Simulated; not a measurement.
**Run report: H2O, single-point calculation**

The run: single-point calculation of H2O (molecule in a box, 6 atoms in the cell). Method and program: DFT PBE+D3(BJ), scalar-relativistic, plane waves, PAW, no spin polarisation.

The structure derives from an entry of the Crystallography Open Database. It belongs to a series of runs on one base structure; here: the molecular layer at its places in the relaxed adsorbed structure. Figures and captions count atoms from 1; the log counts them from 0 in places.

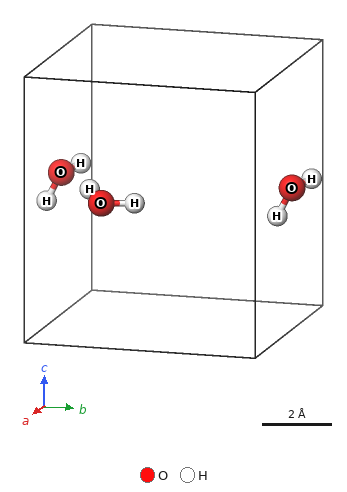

**Figure 1.** The input geometry (ball-and-stick view of the cell of the calculation, with the vacuum cut short, seen slightly off an axis). Near neighbours in the crystal (not all of them lie inside the picture): O has 2 H at 0.97 to 0.99 Å; H has 1 O at 0.97 to 0.99 Å.

Input:
```yaml
crystal:
  lattice:
    - [7.0141808633, 0.0, 0.0]
    - [0.0, 7.0141808633, 0.0]
    - [0.0, 0.0, 23.6721748529]
  atoms:
    - { symbol: O, position: [0.4592552296, 0.0018197816, 0.6915784621] }
    - { symbol: H, position: [0.329356164, 0.0488222709, 0.6954593687] }
    - { symbol: H, position: [0.4586341418, -0.0619915462, 0.6546815379] }
    - { symbol: O, position: [0.751683348, 0.2608889312, 0.6771709508] }
    - { symbol: H, position: [0.700868913, 0.3900016106, 0.676388359] }
    - { symbol: H, position: [0.6405389736, 0.178056747, 0.6858533468] }
basis:
  ecutwfc: 420
kpoints:
  mp_grid: { grid: [3, 3, 1] }
hamiltonian:
  xc: pbe
  dispersion: d3bj
scf:
  occupations: { method: gaussian, width: 0.1 }
output:
  forces: true
  eigenvalues: true
  write_density: true
  volumetric_format: npy
efield:
  axis: 3
  dipole_correction: true
  ramp_width: 0.04
```

Run on 4 threads of Arm Neoverse V2, 24 GiB of memory available, shared host.

Launched with:
```bash
dft run input.yaml --threads 4 --pin off --max-ram 10240MiB --backend cpu --events-out ev --progress --plain --runs-dir out
```

The program's output:
```
Engine: dft, aarch64-unknown-linux-gnu
Pseudopotentials: kind: paw
Pseudopotential: O, paw, valence charge 6, recommended cutoff 420 eV (normal), O.paw
Pseudopotential: H, paw, valence charge 1, recommended cutoff 420 eV (normal), H.paw
Functional definition: PBE
  parameter kappa = 0.804
  parameter beta = 0.06672455060314922
  exchange = pbe_x(kappa = kappa, mu = beta*pi^2/3)
  correlation = pbe_c(beta = beta)
Crystal: 6 atoms, lattice volume = 1164.641 Å³
Basis set: ecut = 420 eV, 22827 PW (Γ), exchange–correlation on 96×96×320 points (8 copies of the dense FFT grid, shifted against one another)
Bands: 14, of which v1, the nominal top of the filled ones, is band 8 counted from 1 (7 counted from 0)
Symmetry: 1 space group operations
Space group: P1 (ITA 1), of the structure as read, at distance tolerance 1.1e-4 Å
k-points: 5 of 9 (time reversal used)
Non-local potential: O, projectors of the file, l = 0: 2, l = 1: 2, l = 2: 1
Non-local potential: H, projectors of the file, l = 0: 2, l = 1: 1
PAW form: soft (Blöchl's): semilocal exchange-correlation on the pseudo side does not see the compensation charge
PAW one-centre angular grid: O, 110 points (default); XC on 64 Gauss nodes
PAW one-centre angular grid: H, 110 points (default); XC on 64 Gauss nodes
Initial density: superposition of atomic densities (neutral atoms: chi_scale 0, normalization atom), corrected by the library's trained network
Initial wavefunctions: pseudopotential atomic-orbital guess
Functional: x = pbe(κ = 0.804, μ = 0.2195149727645171), c = pbe(β = 0.06672455060314922)
SCF iter   1: F=—  HF=-1198.744152 eV  |F-HF|=—  |Δ(HF+E_count)|=         —  Δρ=1.53e-3  dr2=5.52e-2  ethr=1.77e-3  p=-0.162 e·Å  D=-2.52e-2 V/Å  ΔV_dip=0.60 eV  dr2_dipole=2.90e-5  V_vac-E_F(+/−)=4.76/4.17 eV  ⟨swp⟩=8.8  Hψ=565  notcnv=0
efield: sawtooth ramp at fractional position 0.1551 (placed from the atoms, in the widest stretch of the axis that holds none; the zero of the levels goes with the place), width 0.0400; the density the first Hamiltonian is built on has a dipole p = -0.162 e·Å; the dipole correction subtracts the counter field D = -2.52e-2 V/Å, which shifts the + side's vacuum level by +0.60 eV against the − side's; the planar-averaged density in the ramp window peaks in size at 7.2e-8 e/Å³
preconditioner: auto → Resta (q_TF=auto, 1.335 Å⁻¹)  ε∞=1.1  [insulator: Δε(μ)=5.193 eV  Ē_g=10.151 eV  σ=0.100 eV  W_gap=1.00  n_scr=50 (ndim 8)  ℏωp=3.8 eV  f_vac=0.889  D(μ)=0.00/eV (n_scr^D=0)  ε∞_Penn≈1.1  vacuum switching on, ρ_ref=7.5e-3 e/Å³]
SCF iter   2: F=—  HF=-1198.726393 eV  |F-HF|=—  |Δ(HF+E_count)|=   1.78e-2  Δρ=1.28e-3  dr2=1.45e-2  ethr=3.45e-4  p=-0.153 e·Å  D=-2.38e-2 V/Å  ΔV_dip=0.56 eV  dr2_dipole=3.43e-6  V_vac-E_F(+/−)=4.51/3.95 eV  ⟨swp⟩=2.6  Hψ=170  notcnv=0  defer=5
SCF iter   3: F=—  HF=-1198.723352 eV  |F-HF|=—  |Δ(HF+E_count)|=   3.04e-3  Δρ=2.51e-4  dr2=1.88e-3  ethr=9.03e-5  p=-0.156 e·Å  D=-2.42e-2 V/Å  ΔV_dip=0.57 eV  dr2_dipole=4.60e-8  V_vac-E_F(+/−)=4.54/3.97 eV  ⟨swp⟩=2.0  Hψ=98  notcnv=0  defer=5
SCF iter   4: F=—  HF=-1198.723143 eV  |F-HF|=—  |Δ(HF+E_count)|=   2.09e-4  Δρ=9.64e-5  dr2=2.57e-4  ethr=1.17e-5  p=-0.156 e·Å  D=-2.43e-2 V/Å  ΔV_dip=0.57 eV  dr2_dipole=1.69e-8  V_vac-E_F(+/−)=4.51/3.94 eV  ⟨swp⟩=2.0  Hψ=86  notcnv=0  defer=5
SCF iter   5: F=—  HF=-1198.723227 eV  |F-HF|=—  |Δ(HF+E_count)|=   8.41e-5  Δρ=4.19e-5  dr2=1.75e-5  ethr=1.60e-6  p=-0.156 e·Å  D=-2.43e-2 V/Å  ΔV_dip=0.57 eV  dr2_dipole=2.74e-8  V_vac-E_F(+/−)=4.49/3.92 eV  ⟨swp⟩=2.0  Hψ=100  notcnv=0  defer=5
SCF iter   6: F=—  HF=-1198.723269 eV  |F-HF|=—  |Δ(HF+E_count)|=   4.22e-5  Δρ=1.39e-5  dr2=9.21e-7  ethr=1.09e-7  p=-0.156 e·Å  D=-2.42e-2 V/Å  ΔV_dip=0.57 eV  dr2_dipole=5.06e-10  V_vac-E_F(+/−)=4.49/3.92 eV  ⟨swp⟩=2.8  Hψ=132  notcnv=0  defer=7
SCF iter   7: F=-1198.723272 eV  HF=-1198.723272 eV  |F-HF|=7.49e-8  |Δ(HF+E_count)|=   2.25e-6  Δρ=1.58e-6  dr2=3.14e-8  ethr=6.25e-10  p=-0.156 e·Å  D=-2.42e-2 V/Å  ΔV_dip=0.57 eV  dr2_dipole=2.32e-11  V_vac-E_F(+/−)=4.49/3.92 eV  ⟨swp⟩=14.0  Hψ=521  notcnv=0
SCF 1 converged in 7 iterations: F = -1198.723272 eV  dr2 = 3.14e-8
  greatest PAW one-centre occupation: 0.868 electrons in one spin orbital (limit 2), on the O atom at site 0 (counted from 0), in its partial waves of l = 0
```

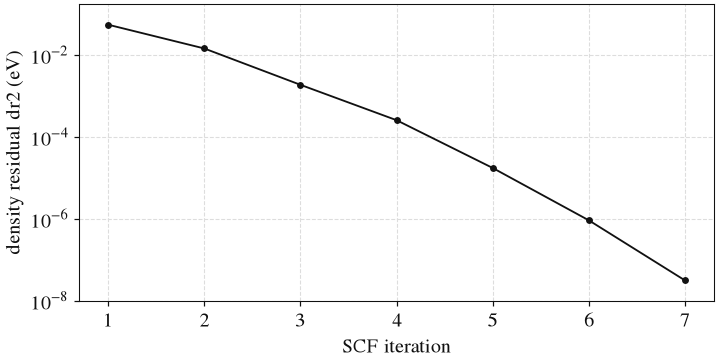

**Figure 2.** Convergence of the self-consistent field: density residual dr2 against the SCF iteration. The residual falls at every step.

```
SCF converged after 7 iterations
Free energy (F): -1198.723272 eV
Harris-Foulkes:  -1198.723272 eV  (|F-HF|=7.49e-8)
Internal energy: -1198.723272 eV  (E = F + TS)
E sigma→0 (E₀):  -1198.723272 eV
Fermi energy:    -3.971935 eV
Dipole field:    D = -0.024217 V/Å  (p = -0.155865 e·Å, saw-weighted, corrected)
Work function:   Φ+ = 4.4912 eV   Φ− = 3.9179 eV
Levels:          The Fermi level and band energies are counted from a zero that moves with the ramp; work functions are not
--- Per-component energies (eV) ---
  E_band       = -217.061936
  E_kinetic    = 403.946080
  E_local      = -3307.750821  (includes V_loc(G=0)·N_el)
  E_nonlocal   = 103.088016
  E_hartree    = 1445.125891
  E_xc         = -181.220167
  E_vxc        = -231.486105  (∫ρ·V_xc dr)
  E_paw        = -319.208498  (= ΣΔE_a)
  E_vpaw       = -75.180224  (= ΣTr[D̂ρ^β])
  E_aug_tail   = 0.000025  (compensation charges beyond the density's cutoff)
  E_efield     = 0.001887  (sawtooth field / dipole correction)
  E_vefield    = 0.074717  (∫n·V_field dr)
  E_ewald      = 657.337964
  E_disp       = -0.043648  (pairwise vdW)
  E_smearing   = -0.000000  (= −TS)
  E_closure    = -0.000000  (closes the sum)
  Σ components = -1198.723272   (vs F -1198.723272, Δ=0.00e0)
--- Forces (eV/Å), atoms counted from 1 ---
  atom   1  O     -0.24863209    -0.30742667    -0.49702793
  atom   2  H      0.05412665    -0.00973179     0.06890847
  atom   3  H      0.02653674     0.21503471     0.44342834
  atom   4  O     -0.23275499     0.03654929     0.01761206
  atom   5  H      0.06114913    -0.26249160     0.05075654
  atom   6  H      0.33971004     0.32798032    -0.08363964
  max |Σ_I F_I| component: 1.35e-4 eV/Å
--- Band table (eV; the first three rows and the last of 5) ---
  k-point 0: bands = ["-25.8783", "-24.1688", "-13.5541", "-12.2566", "-10.0375", "-8.6151", "-7.6580", "-6.3593", "-1.5892", "-0.0118", "0.2702", "0.8128", "0.8817", "0.9242"]
  k-point 1: bands = ["-25.8782", "-24.1688", "-13.5546", "-12.2556", "-10.0369", "-8.6213", "-7.6549", "-6.3592", "-1.2665", "-0.1086", "0.3308", "0.6128", "1.1567", "1.2174"]
  k-point 2: bands = ["-25.8782", "-24.1688", "-13.5542", "-12.2568", "-10.0338", "-8.6222", "-7.6576", "-6.3593", "-1.3097", "0.0440", "0.3220", "0.6082", "1.1495", "1.2135"]
  k-point 4: bands = ["-25.8782", "-24.1689", "-13.5548", "-12.2560", "-10.0330", "-8.6287", "-7.6536", "-6.3592", "-1.0047", "-0.0469", "0.6194", "0.8113", "0.9504", "1.3068"]
```

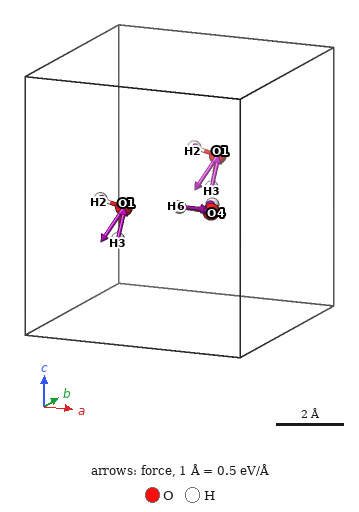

**Figure 3.** Forces on the atoms as pink arrows (ball-and-stick view of the cell of the calculation, with the vacuum cut short, seen slightly off an axis; atoms are numbered from 1 in the order of the input). The largest act on O1 (0.64 eV/Å); H3 (0.49 eV/Å); H6 (0.48 eV/Å); H5 (0.27 eV/Å), among others. The geometry is not a stationary point of this energy.

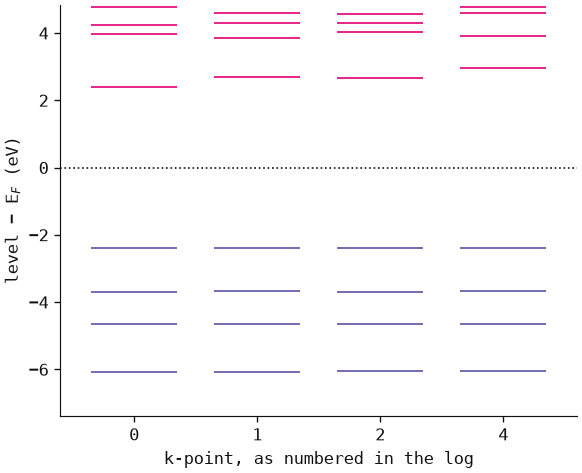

**Figure 4.** Kohn–Sham levels near the Fermi level (dotted) at the few k-points that the log prints; levels within 0.02 eV of each other stand side by side. Among these points the highest filled and lowest empty levels are 4.77 eV apart, which is the gap on the mesh.

Results in brief:

```json
{"quantity": "outcome", "value": "converged"}
{"quantity": "electrons treated", "value": "16"}
{"quantity": "free energy", "value": "−1198.7233 eV"}
{"quantity": "Fermi energy", "value": "−3.972 eV"}
{"quantity": "gap on the k-point mesh", "value": "4.77 eV"}
{"quantity": "largest force (length of the vector)", "value": "0.635 eV/Å"}
{"quantity": "wall time", "value": "2.8 s (CPU time 11 s)"}
{"quantity": "peak memory", "value": "1 GiB"}
```
